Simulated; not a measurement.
# Infrared spectrum of ZnCdS₂ from first principles

ZnCdS₂, trigonal, space group P3m1 (No. 156); a = 3.886 Å and c = 6.457 Å. The modes were computed with LDA by linear response on a 2 × 2 × 2 mesh of wavevectors (a plane-wave cutoff of 420 eV and 12 × 12 × 6 k-points), at the computed lattice constants. Each line is drawn with a width of 10 cm⁻¹, chosen for the plot; the lines are those of transverse modes, and the longitudinal ones of polar modes lie higher.

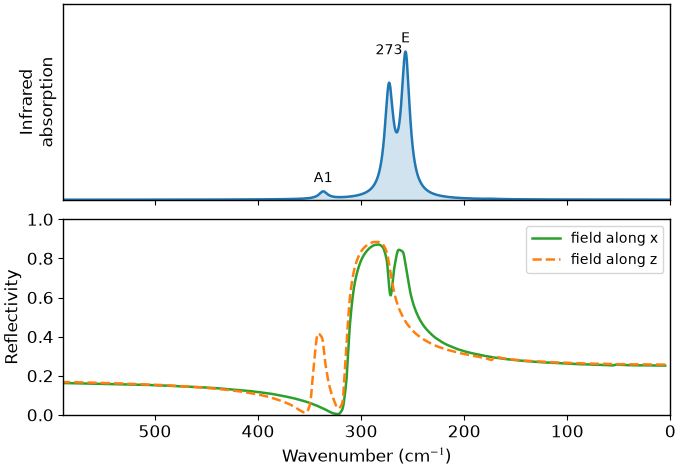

The primitive cell has four atoms, so there are 9 optical modes at the zone centre; they fall on six frequencies. In the infrared spectrum the E mode at 256.8 cm⁻¹ is the strongest. With the field along x more than 80 % of the light is reflected from about 260 to 265 cm⁻¹ and from about 275 to 300 cm⁻¹: reststrahlen bands. The reflectivity treats each mode as an oscillator whose damping is assumed to be 2 % of its frequency.

The structure is taken as given: this run doesn't tell whether it is the form that the compound takes at room conditions.

Cost of the run (DFPT phonons, LDA, ZnCdS2, 4 atoms, k-mesh 12×12×6, cutoff 420 eV, q-mesh 2×2×2): 5.9 min of wall time on 4 threads of Intel Xeon 6975P-C (Granite Rapids), shared host.
